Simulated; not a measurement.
Single-point calculation, with input and output: IrRh2

System: IrRh2 (P-6m2, 6 atoms in the cell).
Method: DFT, PBE, plane waves, PAW, spin-polarised.

The structure was made by a generator, so it may or may not be a known phase. Figures and captions count atoms from 1; the log counts them from 0 in places.

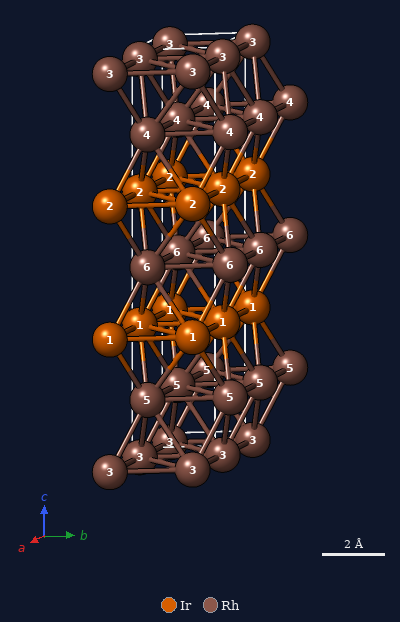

Figure 1. The structure (ball-and-stick view of the cell of the calculation, repeated 3 × 2 × 1, seen slightly off an axis; atoms are numbered from 1 in the order of the input). An atom can appear more than once, as a periodic image. Near neighbours in the periodic cell (some may lie outside the picture): Ir has 6 Ir at 2.73 Å and 6 Rh at 2.70 to 2.72 Å; Rh has 12 Rh at 2.71 to 2.73 Å; Rh has 3 Ir at 2.70 Å and 9 Rh at 2.71 to 2.73 Å; Rh has 6 Ir at 2.72 Å and 6 Rh at 2.73 Å.

Input file:
```yaml
crystal:
  lattice:
    - [2.7314326671, 0.0, 0.0]
    - [-1.3657163336, 2.3654900785, 0.0]
    - [0.0, 0.0, 13.2257065049]
  atoms:
    - { symbol: Ir, position: [0.6666666667, 0.3333333333, 0.3327052934], spin: 0.2 }
    - { symbol: Ir, position: [0.6666666667, 0.3333333333, 0.6672947066], spin: 0.2 }
    - { symbol: Rh, position: [0.6666666667, 0.3333333333, 0.0], spin: 0.2 }
    - { symbol: Rh, position: [0.3333333333, 0.6666666667, 0.8331826109], spin: 0.2 }
    - { symbol: Rh, position: [0.3333333333, 0.6666666667, 0.1668173891], spin: 0.2 }
    - { symbol: Rh, position: [0.3333333333, 0.6666666667, 0.5], spin: 0.2 }
basis:
  ecutwfc: 420
kpoints:
  mp_grid: { grid: [18, 18, 4] }
hamiltonian:
  xc: pbe
scf:
  occupations: { method: gaussian, width: 0.1 }
output:
  forces: true
  eigenvalues: true
  stress: true
magnetization:
  spin_polarized: true
```

Command:
```bash
dft run input.yaml --threads 1 --pin off --max-ram 2560MiB --backend cpu --events-out ev --progress --plain --runs-dir out
```

What the program printed:
```
Engine: dft, aarch64-unknown-linux-gnu
Pseudopotentials: kind: paw
Pseudopotential: Ir, paw, valence charge 17, recommended cutoff 420 eV (normal), Ir.paw
Pseudopotential: Rh, paw, valence charge 17, recommended cutoff 420 eV (normal), Rh.paw
Functional definition: PBE
  parameter kappa = 0.804
  parameter beta = 0.06672455060314922
  exchange = pbe_x(kappa = kappa, mu = beta*pi^2/3)
  correlation = pbe_c(beta = beta)
Crystal: 6 atoms, lattice volume = 85.454 Å³
Basis set: ecut = 420 eV, 1695 PW (Γ), exchange–correlation on 40×40×180 points (8 copies of the dense FFT grid, shifted against one another)
Bands: 62, of which v1, the nominal top of the filled ones, is band 51 counted from 1 (50 counted from 0)
Symmetry: 12 space group operations
Space group: P-6m2 (ITA 187), of the structure as read, at distance tolerance 4.4e-5 Å
Magnetic group: BNS 187.209 (UNI 1439), of the structure as read, at distance tolerance 4.4e-5 Å
k-points: 111 of 1296 (time reversal used)
Non-local potential: Ir, projectors of the file, l = 0: 3, l = 1: 2, l = 2: 2, l = 3: 1
Non-local potential: Rh, projectors of the file, l = 0: 3, l = 1: 2, l = 2: 2, l = 3: 1
PAW form: soft (Blöchl's): semilocal exchange-correlation on the pseudo side does not see the compensation charge
PAW one-centre angular grid: Ir, 590 points (default); XC on 64 Gauss nodes
PAW one-centre angular grid: Rh, 590 points (default); XC on 64 Gauss nodes
Initial density: superposition of atomic densities (chi_scale 0.1, normalization cell)
Starting moments: Σ|m| = 1.2 μB on 6 of 6 sites
Initial wavefunctions: pseudopotential atomic-orbital guess
Functional: x = pbe(κ = 0.804, μ = 0.2195149727645171), c = pbe(β = 0.06672455060314922)
SCF iter   1: F=—  HF=-49484.840133 eV  |F-HF|=—  |Δ(HF+E_count)|=         —  Δρ=5.31e-2 (↑5.31e-2 ↓4.01e-2)  dr2=7.57e0  dr2_m=6.72e-2  M=0.161 μB ∫|m|=0.161 μB  β_m=0.30  ethr=3.10e-3  ⟨swp⟩=5.6  Hψ=43218  notcnv=0  defer=58
Mixer restart at iter 1: flushing history
preconditioner: auto → Kerker (q_TF=auto, 2.810 Å⁻¹)  [metal: Δε(μ)=0.007 eV  Ē_g=6.993 eV  σ=0.100 eV  W_gap=0.04  n_scr=28 (ndim 8)  ℏωp=29.5 eV  f_vac=0.000  D(μ)=7.40/eV (n_scr^D=94)]
spin=Collinear: Kerker preconditioning applied to the charge; magnetization (m = ρ↑ − ρ↓) channel mixes plain (no charge-response kernel on spin).
SCF iter   2: F=—  HF=-49482.897824 eV  |F-HF|=—  |Δ(HF+E_count)|=    1.94e0  Δρ=3.45e-2 (↑3.45e-2 ↓2.53e-2)  dr2=3.13e0  dr2_m=3.58e-2  M=0.129 μB ∫|m|=0.130 μB  β_m=0.54  ethr=3.10e-3  ⟨swp⟩=2.5  Hψ=21159  notcnv=0  defer=500
SCF iter   3: F=—  HF=-49482.001976 eV  |F-HF|=—  |Δ(HF+E_count)|=   8.96e-1  Δρ=6.82e-3 (↑6.62e-3 ↓6.82e-3)  dr2=6.62e-2  dr2_m=2.18e-3  M=0.045 μB ∫|m|=0.049 μB  β_m=0.77  ethr=3.07e-3  ⟨swp⟩=2.0  Hψ=21219  notcnv=0  defer=500
SCF iter   4: F=—  HF=-49482.015739 eV  |F-HF|=—  |Δ(HF+E_count)|=   1.38e-2  Δρ=9.90e-4 (↑9.90e-4 ↓7.71e-4)  dr2=1.33e-2  dr2_m=3.32e-5  M=0.012 μB ∫|m|=0.014 μB  β_m=0.87  ethr=6.49e-5  ⟨swp⟩=2.4  Hψ=25276  notcnv=0  defer=463
SCF iter   5: F=—  HF=-49482.014778 eV  |F-HF|=—  |Δ(HF+E_count)|=   9.61e-4  Δρ=5.31e-4 (↑4.32e-4 ↓5.31e-4)  dr2=1.45e-3  dr2_m=1.08e-5  M=0.004 μB ∫|m|=0.006 μB  β_m=0.94  ethr=1.30e-5  ⟨swp⟩=1.0  Hψ=13764  notcnv=0  defer=463
SCF iter   6: F=—  HF=-49482.015516 eV  |F-HF|=—  |Δ(HF+E_count)|=   7.37e-4  Δρ=2.17e-4 (↑1.57e-4 ↓2.17e-4)  dr2=3.02e-4  dr2_m=1.52e-6  M=0.002 μB ∫|m|=0.003 μB  β_m=0.97  ethr=1.42e-6  ⟨swp⟩=2.0  Hψ=19401  notcnv=0  defer=463
SCF iter   7: F=—  HF=-49482.015554 eV  |F-HF|=—  |Δ(HF+E_count)|=   3.87e-5  Δρ=1.15e-4 (↑8.20e-5 ↓1.15e-4)  dr2=1.84e-4  dr2_m=6.31e-7  M=0.001 μB ∫|m|=0.002 μB  β_m=0.98  ethr=2.96e-7  ⟨swp⟩=1.0  Hψ=13767  notcnv=0  defer=463
SCF iter   8: F=—  HF=-49482.015547 eV  |F-HF|=—  |Δ(HF+E_count)|=   7.53e-6  Δρ=4.21e-5 (↑2.65e-5 ↓4.21e-5)  dr2=1.85e-5  dr2_m=2.68e-7  M=0.001 μB ∫|m|=0.001 μB  β_m=0.99  ethr=1.81e-7  ⟨swp⟩=1.0  Hψ=13764  notcnv=0  defer=463
SCF iter   9: F=—  HF=-49482.015545 eV  |F-HF|=—  |Δ(HF+E_count)|=   1.57e-6  Δρ=1.11e-5 (↑1.11e-5 ↓7.51e-6)  dr2=6.85e-7  dr2_m=3.06e-8  M=0.000 μB ∫|m|=0.000 μB  β_m=1.00  ethr=1.81e-8  ⟨swp⟩=1.0  Hψ=13764  notcnv=0  defer=463
SCF iter  10: F=—  HF=-49482.015545 eV  |F-HF|=—  |Δ(HF+E_count)|=   8.85e-9  Δρ=4.54e-6 (↑3.74e-6 ↓4.54e-6)  dr2=8.08e-8  dr2_m=4.95e-9  M=0.000 μB ∫|m|=0.000 μB  β_m=1.00  ethr=6.72e-10  ⟨swp⟩=2.0  Hψ=17361  notcnv=0  defer=463
SCF iter  11: F=—  HF=-49482.015545 eV  |F-HF|=—  |Δ(HF+E_count)|=   5.14e-9  Δρ=2.07e-6 (↑2.07e-6 ↓1.72e-6)  dr2=1.39e-8  dr2_m=1.05e-9  M=0.000 μB ∫|m|=0.000 μB  β_m=1.00  ethr=7.92e-11  ⟨swp⟩=2.2  Hψ=20150  notcnv=0  defer=463
SCF iter  12: F=—  HF=-49482.015545 eV  |F-HF|=—  |Δ(HF+E_count)|=  2.47e-10  Δρ=9.39e-7 (↑5.18e-7 ↓9.39e-7)  dr2=1.07e-8  dr2_m=6.34e-11  M=0.000 μB ∫|m|=0.000 μB  β_m=1.00  ethr=1.37e-11  ⟨swp⟩=2.0  Hψ=19071  notcnv=0  defer=463
SCF iter  13: F=-49482.015545 eV  HF=-49482.015545 eV  |F-HF|=2.26e-9  |Δ(HF+E_count)|=  3.64e-10  Δρ=5.32e-7 (↑5.32e-7 ↓4.91e-7)  dr2=2.37e-9  dr2_m=2.87e-12  M=0.000 μB ∫|m|=0.000 μB  ethr=1.04e-11  ⟨swp⟩=6.3  Hψ=34647  notcnv=0
SCF 1 converged in 13 iterations: F = -49482.015545 eV  dr2 = 2.37e-9
  greatest PAW one-centre occupation: 1.000 electrons in one spin orbital (limit 2), on the Ir atom at site 1 (counted from 0), in its partial waves of l = 0
```

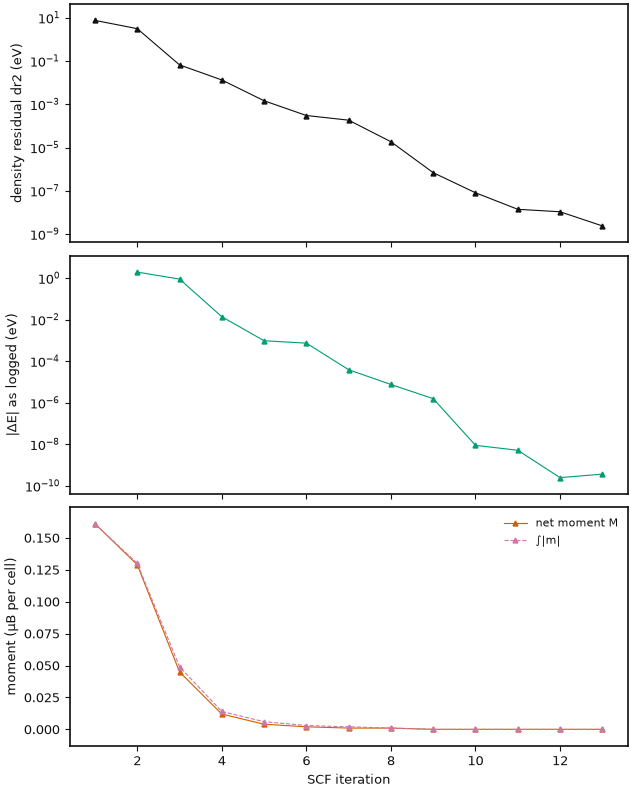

Figure 2. Convergence of the self-consistent field: density residual dr2, size of the energy change and magnetic moment against the SCF iteration. The residual falls at every step. The net moment goes from 0.2 to 0.0 μB per cell, and ∫|m| falls to zero.

```
WARN: the starting moments were not kept: the SCF closed with an absolute magnetisation of 1.2e-5 μB, where they sum to 1.2 μB in size (6 sites). That is at most 0.1 of that sum. Measured as dr2_m measures the in/out step, that magnetisation stands 2.1e-11 eV from none, at or under the dr2_threshold of 1.0e-7 eV: it is no larger than a step whose dr2_m would equal this threshold. The system may hold no moment; this SCF shows only that its start led to no more than that. To try another start: raise the starting moments (crystal.atoms[].spin, magnetization.per_species, magnetization.initial_magnetization, or on a non-collinear deck that types none of these the spinor_matrix: blocks that start its atoms; where the total moment is fixed, keep their sum and leave initial_magnetization as it is; typed ones take the place of any that the run laid by itself, positive ones on a crystal's lanthanoids without a Hubbard term where scf.initial_density.shell_occupations: [] is typed) or, if the notice of its spin-set hold's release reads "site moments contracting" or "site moments show no strong build", lengthen the hold (scf.mixing.spin_hold: { on: { confirm: 4 } }). Each may lead to a state that holds a moment. A second SCF, from the converged charge density, with the starting moments and any scf.initial_density.shell_occupations laid on it anew, would have followed, and was not run: the deck does not ask for one (magnetization.retry_lost_moments is false, the default). To let it run, set magnetization.retry_lost_moments: true and run the deck again, where that key's refused combinations let it; where memory then withholds it, that run's warning says so.
SCF converged after 13 iterations
Magnetization: 0.0000 μB (51.0000 up, 51.0000 down)
Absolute magnetization: 0.0000 μB (∫|ρ↑−ρ↓|, with the PAW one-centre terms)
Spin contamination: 0.0000 ħ² per cell (⟨S²⟩ above its minimum at these occupations)
Per-site moments (μB) at R_I (Å): [(-9.033154039212255e-7, 1.1145500509295372), (-9.033154039613369e-7, 1.114550050929537), (3.69228438928677e-6, 1.1186715561021394), (1.7835062111406e-6, 1.114550050929537), (1.7835062110341595e-6, 1.1145500509295372), (-2.8357903781536493e-6, 1.120791095040954)]
Free energy (F): -49482.015545 eV
Harris-Foulkes:  -49482.015545 eV  (|F-HF|=2.26e-9)
Internal energy: -49481.975410 eV  (E = F + TS)
E sigma→0 (E₀):  -49481.995478 eV
Entropy (-TS):   -0.040135 eV (-6.689 meV/atom)
Fermi energy:    22.890182 eV
--- Per-component energies (eV) ---
  E_band       = -569.566356
  E_kinetic    = 3535.671685
  E_local      = -8571.807097  (includes V_loc(G=0)·N_el)
  E_nonlocal   = 1563.679763
  E_hartree    = 3081.785155
  E_xc         = -1422.384063
  E_vxc        = -1712.934670  (∫ρ·V_xc dr)
  E_paw        = -32794.197717  (= ΣΔE_a)
  E_vpaw       = -1547.749594  (= ΣTr[D̂ρ^β])
  E_aug_tail   = 0.003585  (compensation charges beyond the density's cutoff)
  E_ewald      = -14874.726722
  E_smearing   = -0.040135  (= −TS)
  E_closure    = -0.000000  (closes the sum)
  Σ components = -49482.015545   (vs F -49482.015545, Δ=0.00e0)
--- Forces (eV/Å), atoms counted from 1 ---
  atom   1  Ir    -0.00000000    -0.00000000    -0.00003441
  atom   2  Ir    -0.00000000    -0.00000000     0.00003441
  atom   3  Rh     0.00000000    -0.00000000     0.00000000
  atom   4  Rh    -0.00000000     0.00000000     0.00040266
  atom   5  Rh    -0.00000000     0.00000000    -0.00040266
  atom   6  Rh     0.00000000     0.00000000    -0.00000000
  max |Σ_I F_I| component: 3.70e-17 eV/Å
--- Stress (GPa, compression-positive) ---
        0.000114       0.000000       0.000000
        0.000000       0.000114      -0.000000
        0.000000      -0.000000      -0.004749
  P = ⅓ Tr σ = -0.0015 GPa (-0.015 kbar)
--- Band table (eV; the first three rows and the last of 222) ---
  k-point 0 ↑: bands = ["-69.8639", "-69.8639", "-56.0623", "-56.0208", "-56.0123", "-55.8634", "-26.7779", "-26.7577", "-26.4426", "-26.4426", "-26.4422", "-26.4422", "-24.1067", "-23.9881", "-23.9428", "-23.6631", "-23.6631", "-23.6190", "-23.6190", "-23.6103", "-23.6103", "-23.6051", "-23.4785", "-23.4785", "13.3608", "14.0048", "15.6965", "16.2352", "16.5049", "16.9954", "19.2341", "19.2882", "19.2882", "19.3141", "19.3955", "19.3955", "19.7465", "19.7465", "19.7539", "19.8952", "19.8952", "19.9938", "19.9938", "20.3485", "20.3485", "20.4642", "20.4762", "20.8832", "20.8832", "21.8116", "21.8116", "21.8194", "21.8194", "22.8165", "22.8165", "22.9744", "22.9744", "23.0982", "23.0982", "23.1824", "30.8620", "34.8853"]
  k-point 1 ↑: bands = ["-69.8639", "-69.8639", "-56.0623", "-56.0208", "-56.0123", "-55.8634", "-26.7779", "-26.7577", "-26.4426", "-26.4426", "-26.4422", "-26.4422", "-24.1056", "-23.9930", "-23.9390", "-23.6631", "-23.6631", "-23.6190", "-23.6190", "-23.6103", "-23.6103", "-23.6052", "-23.4785", "-23.4785", "13.3815", "13.9616", "15.7347", "16.2210", "16.5634", "16.9597", "19.2108", "19.2946", "19.2946", "19.3723", "19.3970", "19.3970", "19.7032", "19.7295", "19.7295", "19.8512", "19.8512", "19.8650", "20.0586", "20.0586", "20.3235", "20.3235", "20.9685", "20.9685", "21.2979", "21.4913", "21.4913", "22.1296", "22.1296", "22.7105", "22.7105", "22.9040", "23.0132", "23.0132", "23.1034", "23.1034", "31.2375", "33.5618"]
  k-point 2 ↑: bands = ["-69.8639", "-69.8639", "-56.0623", "-56.0208", "-56.0123", "-55.8634", "-26.7778", "-26.7577", "-26.4426", "-26.4426", "-26.4422", "-26.4422", "-24.1043", "-23.9973", "-23.9357", "-23.6631", "-23.6631", "-23.6190", "-23.6190", "-23.6103", "-23.6103", "-23.6053", "-23.4785", "-23.4785", "13.4050", "13.9166", "15.7717", "16.2073", "16.6418", "16.9044", "19.2349", "19.3018", "19.3018", "19.3935", "19.3979", "19.3979", "19.5252", "19.7159", "19.7159", "19.7624", "19.8201", "19.8201", "20.1176", "20.1176", "20.2887", "20.2887", "21.1567", "21.1567", "21.2284", "21.2284", "22.0256", "22.3294", "22.3294", "22.3414", "22.5707", "22.5707", "23.0346", "23.0346", "23.1091", "23.1091", "32.1420", "32.3081"]
  k-point 110 ↓: bands = ["-69.8187", "-69.8187", "-55.9932", "-55.9433", "-55.9433", "-55.8030", "-26.8476", "-26.8412", "-26.8374", "-26.8359", "-26.6718", "-26.6649", "-24.0046", "-23.9954", "-23.9891", "-23.9874", "-23.9745", "-23.9424", "-23.9420", "-23.9308", "-23.8768", "-23.7872", "-23.7106", "-23.6359", "17.0932", "17.3999", "17.5786", "17.6178", "17.8560", "17.9025", "17.9418", "18.2244", "18.3954", "18.3993", "18.5489", "18.9789", "19.0737", "19.4940", "19.5223", "19.5902", "19.6394", "19.7629", "20.8296", "20.8371", "21.0119", "21.0822", "22.5710", "22.6025", "22.8086", "22.8514", "22.8893", "23.0381", "23.0505", "23.2349", "27.7846", "28.5292", "29.3783", "29.4121", "29.5631", "29.5733", "29.8750", "30.3645"]
```

Results in brief:

| quantity | value |
| --- | --- |
| outcome | converged |
| space group (tolerance 0.01 Å) | P-6m2 (187) |
| electrons treated | 102 |
| free energy | −49482.0155 eV |
| Fermi energy | 22.890 eV |
| gap on the k-point mesh | none (metallic) |
| net moment of the cell | 0.00 μB |
| integrated absolute moment | 0.00 μB |
| pressure | 0.00 GPa |
| largest force (length of the vector) | under 0.001 eV/Å |
| hardware | 1 thread of Arm Neoverse V2, 24 GiB of memory available, shared host |
| wall time | 2 min |
| peak memory | 0.95 GiB |

Notes:

Settings chosen away from the usual ones: magnetization set to {"spin_polarized": true}. Warnings of the run: some starting moments were not kept. Spin–orbit coupling is left out, which matters for Ir.
